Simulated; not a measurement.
## AlBNH₆ (charge +1): single-point calculation

- system: AlBNH₆, charge +1, SMILES [BH2][AlH][NH3+]
- method: RKS r2SCAN-D4/def2-TZVPP

The geometry is a minimum found at another level. The geometry comes from this level: PBE0-D4/def2-TZVP.

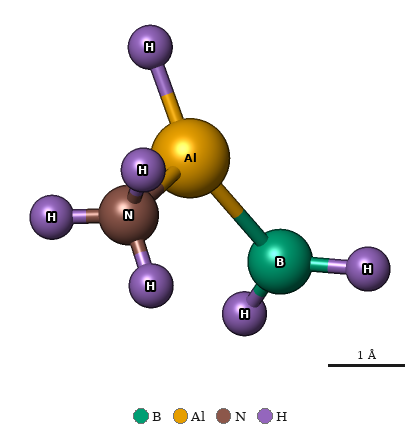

**Figure 1.** The input geometry (ball-and-stick view, seen at a tilt). Sticks mark near contacts. Bond lengths as drawn: Al–B 2.12 Å, Al–H 1.57 Å, Al–N 2.01 Å, B–H 1.19 Å and H–N 1.02 Å.

**Input file**
```yaml
crystal:
  periodic: [false, false, false]
  atoms:
    - {symbol: B, position_ang: [-1.093348, 0.846671, -1.471538]}
    - {symbol: Al, position_ang: [0.366697, 0.787739, 0.062438]}
    - {symbol: N, position_ang: [0.543543, -1.004950, 0.959482]}
    - {symbol: H, position_ang: [-0.803576, 0.589737, -2.599247]}
    - {symbol: H, position_ang: [-2.222852, 1.139402, -1.225853]}
    - {symbol: H, position_ang: [1.423265, 1.670571, 0.813274]}
    - {symbol: H, position_ang: [1.517039, -1.315141, 0.969234]}
    - {symbol: H, position_ang: [-0.002125, -1.762131, 0.549015]}
    - {symbol: H, position_ang: [0.271347, -0.951899, 1.943196]}
basis:
  gaussian: {orbitals: def2-TZVPP}
total_charge: 1
hamiltonian: {xc: r2scan, dispersion: d4}
```

Launch command:
```bash
dft run in.yaml --threads 2 --pin off --events-out ev --progress --plain --max-ram 4352MiB
```

**What the program printed**
```
Functional definition: r2SCAN
  name "r2SCAN"
  cite "Furness, Kaplan, Ning, Perdew & Sun, J. Phys. Chem. Lett. 11, 8208 (2020) doi:10.1021/acs.jpclett.0c02405"
  cite "Furness, Kaplan, Ning, Perdew & Sun, J. Phys. Chem. Lett. 11, 9248 (2020) doi:10.1021/acs.jpclett.0c03077"
  parent r2scan
  parameter k0 = 0.174
  parameter k1 = 0.065
  parameter a1 = 4.9479
  exchange = r2scan_x(k0 = k0, k1 = k1, a1 = a1)
  correlation = r2scan_c
947 factors; their error is unknown
mean field evaluation 1: about -8839.0307 eV, gradient 8.4e1 eV
mean field evaluation 2: about -8825.4755 eV, gradient 1.1e2 eV
mean field evaluation 4: about -8852.5013 eV, gradient 5.2e0 eV
mean field evaluation 8: about -8852.5986 eV, gradient 7.3e-2 eV
mean field evaluation 16: about -8852.5822 eV, gradient 9.8e-6 eV
mean field -8852.58224676 eV, -325.3263970727 hartree, gradient 1.0e-5 eV, S^2 0.000000; 0 other end points of the search recorded, 0 dependent functions left out
reference -8852.58226131 eV, -325.3263976072 hartree; 15, 15 occupied and 173, 173 virtual orbitals, 947 factors
Total energy: -8852.60578230 eV, -325.3272619880 hartree
```

**Results in brief**

- outcome: converged
- total energy: −8852.6058 eV
- mean-field energy: −8852.5823 eV
- dispersion energy: −0.0235 eV
- SCF solution under orbital rotations: stable
- hardware: 2 threads of Arm Neoverse V1, 95 GiB of memory available, shared host
- wall time: 4.1 s (CPU time 7.7 s)
- peak memory: 0.2 GiB
